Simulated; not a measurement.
Nudged elastic band, with input and output: Si$_{2}$H$_{7}$SF

- system: Si$_{2}$H$_{7}$SF
- method: RKS PBE0-D4/def2-SVP

Figures and captions count atoms from 1; the log counts them from 0 in places.

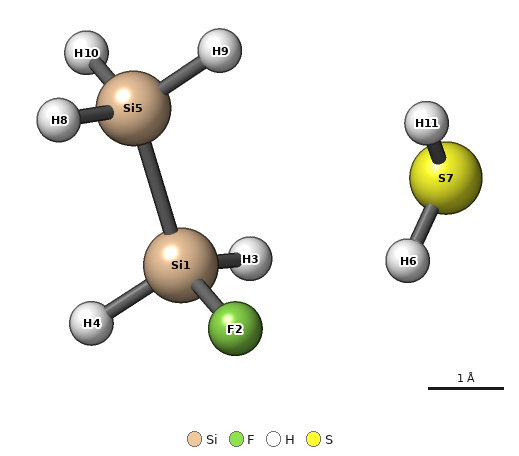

*The starting structure (ball-and-stick view, seen at a tilt; atoms are numbered from 1 in the order of the input).*

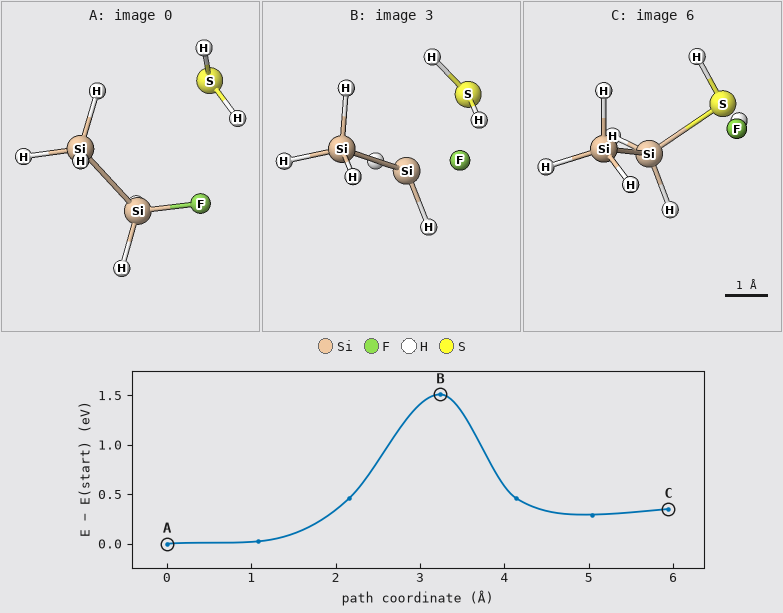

*Images of the last band (counted from 0; ball-and-stick, seen at a tilt) above the energy along the path; the line is a cubic interpolation that uses the forces.*

The highest image is number 3, 1.510 eV above the start and 1.159 eV above the end (the climbing image); the end lies 0.351 eV above the start. The path is 5.94 Å long. The band converged in 13 iterations. The end points carry forces over 0.1 eV/Å, so they aren't fully relaxed minima and the barriers are approximate.

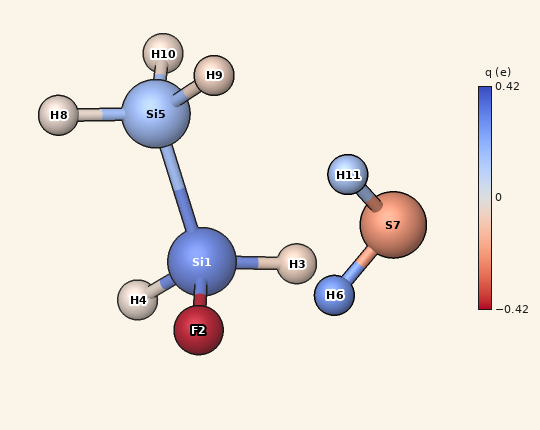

*Mulliken charges, as the colour of each atom (ball-and-stick view, seen at a tilt; atoms are numbered from 1 in the order of the input).*

By element: Si +0.18 to +0.33, F −0.40, H −0.08 to +0.27 and S −0.21 e.

The input and output of the run follow.

The input:
```yaml
crystal:
  periodic: [false, false, false]
  atoms:
    - {symbol: Si, position_ang: [-1.360026, -0.154947, -0.342577]}
    - {symbol: F, position_ang: [-0.825192, -1.654920, -0.596332]}
    - {symbol: H, position_ang: [-1.193977, 0.611112, -1.602416]}
    - {symbol: H, position_ang: [-2.811216, -0.265675, -0.034857]}
    - {symbol: Si, position_ang: [-0.225563, 0.822017, 1.458555]}
    - {symbol: H, position_ang: [1.403078, -1.492899, -1.716370]}
    - {symbol: S, position_ang: [2.140003, -0.388685, -1.913942]}
    - {symbol: H, position_ang: [-0.511767, 0.065544, 2.707154]}
    - {symbol: H, position_ang: [1.242349, 0.861073, 1.239372]}
    - {symbol: H, position_ang: [-0.733810, 2.212400, 1.617051]}
    - {symbol: H, position_ang: [2.876021, -0.615122, -0.815636]}
basis:
  gaussian: {orbitals: def2-SVP}
hamiltonian: {xc: pbe0, dispersion: d4}
neb:
  images: 5
  climbing: true
  max_iterations: 40
  initial_path: idpp
  final_atoms:
    - {symbol: Si, position_ang: [-0.669652, 0.558260, -0.953242]}
    - {symbol: F, position_ang: [0.765647, -2.441413, 0.663960]}
    - {symbol: H, position_ang: [-0.578968, 1.891518, -1.605527]}
    - {symbol: H, position_ang: [-1.990049, -0.042149, -1.269169]}
    - {symbol: Si, position_ang: [-0.275847, 0.710189, 1.352348]}
    - {symbol: H, position_ang: [0.777187, -2.075528, -0.201276]}
    - {symbol: S, position_ang: [0.720982, -0.779998, -1.943027]}
    - {symbol: H, position_ang: [-0.847828, -0.452656, 2.068970]}
    - {symbol: H, position_ang: [1.189884, 0.799458, 1.580349]}
    - {symbol: H, position_ang: [-0.915756, 1.964502, 1.836045]}
    - {symbol: H, position_ang: [1.824301, -0.132282, -1.529431]}
```

Command:
```bash
dft run in.yaml --threads 4 --pin off --events-out ev --progress --plain --max-ram 9574MiB
```

Output:
```
Functional definition: PBE0
  name "PBE0"
  cite "Adamo & Barone, J. Chem. Phys. 110, 6158 (1999) doi:10.1063/1.478522"
  cite "Perdew, Burke & Ernzerhof, Phys. Rev. Lett. 77, 3865 (1996) doi:10.1103/PhysRevLett.77.3865"
  parent pbe
  parameter a = 0.25
  parameter kappa = 0.804
  parameter beta = 0.06672455060314922
  exchange = (1 - a)*pbe_x(kappa = kappa, mu = beta*pi^2/3) + a*exact_x
  correlation = pbe_c(beta = beta)
1048 factors; integrals over basis functions are off by at most 3.3e-4 eV
mean field evaluation 1: about -29397.4600 eV, gradient 2.8e1 eV
mean field evaluation 2: about -29396.4536 eV, gradient 3.9e1 eV
mean field evaluation 4: about -29398.7988 eV, gradient 8.0e-1 eV
mean field evaluation 8: about -29398.8083 eV, gradient 7.2e-3 eV
mean field -29398.80825464 eV, -1080.3862761299 hartree, gradient 2.9e-5 eV, S^2 0.000000; 0 other end points of the search recorded, 0 dependent functions left out
the calculation of the forces begins
reference -29398.80828351 eV, -1080.3862771911 hartree; 30, 30 occupied and 73, 73 virtual orbitals, 1048 factors
1051 factors; integrals over basis functions are off by at most 9.9e-4 eV
mean field evaluation 16: about -29398.4206 eV, gradient 1.6e0 eV
mean field -29398.43489433 eV, -1080.3725553916 hartree, gradient 1.7e-5 eV, S^2 0.000000; 0 other end points of the search recorded, 0 dependent functions left out
[... from here on the field's lines of each further geometry are left out, up to the last ...]
WARN: NEB end point (image 0): max|allowed force component| = 8.437e-1 eV/Å (the criterion of neb.relax_end_points is 1.000e-2). That is over neb.f_tol: it is no minimum, so the barrier can be far off. Relax it first
WARN: NEB end point (image 6): max|allowed force component| = 2.030e-1 eV/Å (the criterion of neb.relax_end_points is 1.000e-2). That is over neb.f_tol: it is no minimum, so the barrier can be far off. Relax it first
NEB iter   1: max|band force component| = 4.962e0 eV/Å  barrier→ = 4.2251 eV  barrier← = 3.8742 eV  Δτ_max = 0.2000 Å  (179 SCF iters)
NEB iter   2: max|band force component| = 2.968e0 eV/Å  barrier→ = 2.7810 eV  barrier← = 2.4301 eV  Δτ_max = 0.2000 Å  (144 SCF iters)
NEB iter   3: max|band force component| = 6.578e0 eV/Å  barrier→ = 1.9700 eV  barrier← = 1.6192 eV  Δτ_max = 0.1018 Å  (143 SCF iters)
NEB iter   4: max|band force component| = 1.598e0 eV/Å  barrier→ = 1.7126 eV  barrier← = 1.3618 eV  Δτ_max = 0.2000 Å  (138 SCF iters)
NEB iter   5: max|band force component| = 9.253e-1 eV/Å  barrier→ = 1.5299 eV  barrier← = 1.1790 eV  Δτ_max = 0.1996 Å  (136 SCF iters)
NEB iter   6: max|band force component| = 7.346e-1 eV/Å  barrier→ = 1.4012 eV  barrier← = 1.0504 eV  Δτ_max = 0.1591 Å  (139 SCF iters)
NEB iter   7: max|band force component| = 7.042e-1 eV/Å  barrier→ = 1.3519 eV  barrier← = 1.0010 eV  CI = image 3  Δτ_max = 0.2000 Å  (133 SCF iters)
NEB iter   8: max|band force component| = 8.646e-1 eV/Å  barrier→ = 1.5551 eV  barrier← = 1.2042 eV  CI = image 3  Δτ_max = 0.0996 Å  (142 SCF iters)
NEB iter   9: max|band force component| = 2.989e-1 eV/Å  barrier→ = 1.5243 eV  barrier← = 1.1734 eV  CI = image 3  Δτ_max = 0.1892 Å  (136 SCF iters)
NEB iter  10: max|band force component| = 1.217e0 eV/Å  barrier→ = 1.5157 eV  barrier← = 1.1648 eV  CI = image 3  Δτ_max = 0.1029 Å  (137 SCF iters)
NEB iter  11: max|band force component| = 1.159e-1 eV/Å  barrier→ = 1.5108 eV  barrier← = 1.1599 eV  CI = image 3  Δτ_max = 0.0597 Å  (133 SCF iters)
NEB iter  12: max|band force component| = 1.575e-1 eV/Å  barrier→ = 1.5102 eV  barrier← = 1.1593 eV  CI = image 3  Δτ_max = 0.0282 Å  (134 SCF iters)
the calculation of the forces begins
reference -29397.36476549 eV, -1080.3332288824 hartree; 30, 30 occupied and 73, 73 virtual orbitals, 1050 factors
these checks for a lower state are left out or cut short: stability, starts, cluster_reference, orbital_swaps, neighbouring_geometries, increment
1050 factors; integrals over basis functions are off by at most 1.1e-3 eV
mean field -29398.06573620 eV, -1080.3589890808 hartree, gradient 2.5e-6 eV, S^2 0.000000; 0 other end points of the search recorded, 0 dependent functions left out
the calculation of the forces begins
reference -29398.06576308 eV, -1080.3589900685 hartree; 30, 30 occupied and 73, 73 virtual orbitals, 1050 factors
NEB iter  13: max|band force component| = 4.243e-2 eV/Å  barrier→ = 1.5097 eV  barrier← = 1.1588 eV  CI = image 3  CI's point: of a kind that is not told: the force calls were inconclusive, a negative curvature could not be distinguished from the path's own, the only one lies far off the path, or fixed occupations may fill a level only in part  Δτ_max = 0.0000 Å  (840 SCF iters)
Total energy: -29397.49191102 eV, -1080.3379013941 hartree
Atom 0 at    -0.755413     0.059875    -0.635903 Å, force     0.043382     0.000626     0.003596 eV/Å
Atom 1 at    -0.321199    -1.701266    -0.003796 Å, force    -0.005658    -0.006637     0.017783 eV/Å
Atom 2 at    -0.674248     1.322861    -1.463171 Å, force    -0.003247     0.010089     0.003887 eV/Å
Atom 3 at    -2.126797    -0.421369    -0.956132 Å, force    -0.025306    -0.010273    -0.003382 eV/Å
Atom 4 at    -0.092029     0.772115     1.494119 Å, force    -0.007721     0.008807    -0.011676 eV/Å
Atom 5 at     0.588514    -1.733625    -0.928607 Å, force     0.027404     0.020045    -0.020830 eV/Å
Atom 6 at     1.060579    -0.854692    -2.048659 Å, force    -0.037143    -0.016783    -0.001999 eV/Å
Atom 7 at    -0.613064    -0.100796     2.586026 Å, force    -0.008500    -0.000527    -0.005539 eV/Å
Atom 8 at     1.405953     0.686172     1.504532 Å, force     0.002011    -0.004693     0.007493 eV/Å
Atom 9 at    -0.469286     2.195797     1.755295 Å, force     0.002579     0.000117     0.003210 eV/Å
Atom 10 at     1.996890    -0.225174    -1.303702 Å, force     0.012199    -0.000771     0.007458 eV/Å
Dipole moment:     0.274041     0.054831    -0.097192 e Å
```

The last band as extended XYZ (Å, eV, eV/Å):
```
11
Properties=species:S:1:pos:R:3:forces:R:3 image=0 energy=-29399.00158
Si   -1.3600   -0.1549   -0.3426   -0.1873   0.7097   0.1102
F    -0.8252   -1.6549   -0.5963    0.3587  -0.8437  -0.1229
H    -1.1940    0.6111   -1.6024    0.0090   0.1012  -0.1008
H    -2.8112   -0.2657   -0.0349   -0.1227   0.0197   0.0541
Si   -0.2256    0.8220    1.4586   -0.0535  -0.0501  -0.0871
H     1.4031   -1.4929   -1.7164   -0.1447  -0.1590   0.0462
S     2.1400   -0.3887   -1.9139   -0.0377   0.2050  -0.1785
H    -0.5118    0.0655    2.7072   -0.0277  -0.0752   0.1199
H     1.2423    0.8611    1.2394    0.1433  -0.0063  -0.0388
H    -0.7338    2.2124    1.6171   -0.0494   0.1365   0.0187
H     2.8760   -0.6151   -0.8156    0.1122  -0.0378   0.1790
11
Properties=species:S:1:pos:R:3:forces:R:3 image=1 energy=-29398.97822
Si   -1.2145   -0.0644   -0.3591   -0.0158   0.0056   0.0011
F    -0.7029   -1.6217   -0.4708   -0.0233  -0.0131  -0.0207
H    -0.8205    0.6694   -1.5934   -0.0214  -0.0176  -0.0073
H    -2.7015   -0.1073   -0.2572   -0.0199   0.0176   0.0386
Si   -0.2157    0.8192    1.5681   -0.0002  -0.0016  -0.0017
H     1.1931   -1.6532   -1.5175    0.0186   0.0059  -0.0233
S     2.0077   -0.8385   -2.2220    0.0319   0.0072   0.0022
H    -0.5918   -0.0114    2.7516    0.0033   0.0075   0.0056
H     1.2721    0.8036    1.4173    0.0001   0.0014  -0.0046
H    -0.6693    2.2272    1.7865   -0.0018  -0.0008  -0.0077
H     2.4433   -0.2228   -1.1037    0.0284  -0.0123   0.0177
11
Properties=species:S:1:pos:R:3:forces:R:3 image=2 energy=-29398.54251
Si   -1.0238    0.0099   -0.4070   -0.2320  -0.0320   0.2034
F    -0.4600   -1.5427   -0.1806   -0.1613   0.1413  -0.1461
H    -0.5632    0.9188   -1.5005    0.1240  -0.3375  -0.0403
H    -2.4496   -0.2608   -0.7000   -0.2948   0.1873   0.2302
Si   -0.1894    0.8297    1.6011   -0.0726   0.0630   0.0946
H     0.9495   -1.7273   -1.2767    0.2887  -0.0078  -0.3050
S     1.5279   -0.9793   -2.2494    0.3796  -0.1430  -0.1747
H    -0.6270   -0.0671    2.7077   -0.0141   0.0538   0.1076
H     1.3030    0.7286    1.4763   -0.0687   0.0084  -0.0266
H    -0.5540    2.2500    1.8627   -0.0194   0.0661   0.0850
H     2.0866   -0.1600   -1.3338    0.0706   0.0005  -0.0282
11
Properties=species:S:1:pos:R:3:forces:R:3 image=3 energy=-29397.49188
Si   -0.7554    0.0599   -0.6359    0.0434   0.0006   0.0036
F    -0.3212   -1.7013   -0.0038   -0.0057  -0.0066   0.0178
H    -0.6742    1.3229   -1.4632   -0.0032   0.0101   0.0039
H    -2.1268   -0.4214   -0.9561   -0.0253  -0.0103  -0.0034
Si   -0.0920    0.7721    1.4941   -0.0077   0.0088  -0.0117
H     0.5885   -1.7336   -0.9286    0.0274   0.0200  -0.0208
S     1.0606   -0.8547   -2.0487   -0.0371  -0.0168  -0.0020
H    -0.6131   -0.1008    2.5860   -0.0085  -0.0005  -0.0055
H     1.4060    0.6862    1.5045    0.0020  -0.0047   0.0075
H    -0.4693    2.1958    1.7553    0.0026   0.0001   0.0032
H     1.9969   -0.2252   -1.3037    0.0122  -0.0008   0.0075
11
Properties=species:S:1:pos:R:3:forces:R:3 image=4 energy=-29398.54292
Si   -0.6618    0.3226   -0.8293    0.0744   0.1962  -0.1370
F    -0.1721   -2.0887    0.2236    0.1264  -0.2962   0.1719
H    -0.7884    1.6255   -1.5310   -0.1088   0.2287  -0.0424
H    -1.9419   -0.4194   -1.0226    0.1396  -0.0225  -0.0465
Si   -0.0415    0.7560    1.4017    0.0340  -0.0227  -0.0655
H     0.3662   -1.9715   -0.5566   -0.1335  -0.1580   0.2505
S     0.9147   -0.7130   -2.0068   -0.1034   0.1287   0.0178
H    -0.6592   -0.1290    2.4304   -0.0330  -0.0474  -0.1190
H     1.4476    0.6487    1.4875    0.0247  -0.0237  -0.0073
H    -0.4164    2.1755    1.7055    0.0178  -0.0332  -0.0156
H     1.9527   -0.2070   -1.3025   -0.0382   0.0501  -0.0069
11
Properties=species:S:1:pos:R:3:forces:R:3 image=5 energy=-29398.70711
Si   -0.6693    0.4796   -0.9303   -0.0023  -0.0017  -0.0067
F     0.1412   -2.1673    0.6769   -0.0112   0.0027  -0.0100
H    -0.7081    1.7987   -1.6341   -0.0017  -0.0122   0.0120
H    -1.9752   -0.2092   -1.1320   -0.0072  -0.0065   0.0051
Si   -0.0646    0.7159    1.3300    0.0262   0.0012   0.0002
H     0.4584   -2.0248   -0.1967    0.0041   0.0011  -0.0037
S     0.7419   -0.8214   -1.9797   -0.0070  -0.0015  -0.0032
H    -0.8627   -0.1713    2.2165   -0.0102   0.0014   0.0028
H     1.3997    0.4487    1.4561   -0.0080   0.0007   0.0100
H    -0.3085    2.1423    1.7160   -0.0020   0.0098  -0.0027
H     1.8470   -0.1912   -1.5227    0.0195   0.0049  -0.0037
11
Properties=species:S:1:pos:R:3:forces:R:3 image=6 energy=-29398.65071
Si   -0.6605    0.5451   -0.9672   -0.0312   0.0242   0.0824
F     0.4725   -2.4421    0.8947   -0.0286   0.1954  -0.1114
H    -0.4394    1.7735   -1.7755    0.0191   0.1305  -0.0632
H    -2.0720    0.1136   -1.1255   -0.1290  -0.0339   0.0024
Si   -0.0662    0.8831    1.2748    0.0198  -0.1150  -0.0609
H     0.4651   -2.1762   -0.0063   -0.0079  -0.1058   0.1304
S     0.4487   -1.0797   -1.8805   -0.0702  -0.1930  -0.1107
H    -0.7337   -0.1007    2.1577   -0.0688  -0.1006   0.0678
H     1.4114    0.7812    1.3965    0.1344  -0.0065   0.0034
H    -0.4863    2.2617    1.6484   -0.0404   0.1287   0.0314
H     1.6603   -0.5596   -1.6171    0.2030   0.0761   0.0283
```

Results in brief:

- outcome: converged
- highest image above the start: 1.510 eV
- highest image above the end: 1.159 eV
- dipole moment (one image of the band): 1.42 D
- hardware: 4 threads of Arm Neoverse V1, 23 GiB of memory available, shared host
- wall time: 2.1 min (CPU time 7.9 min)
- peak memory: 0.53 GiB
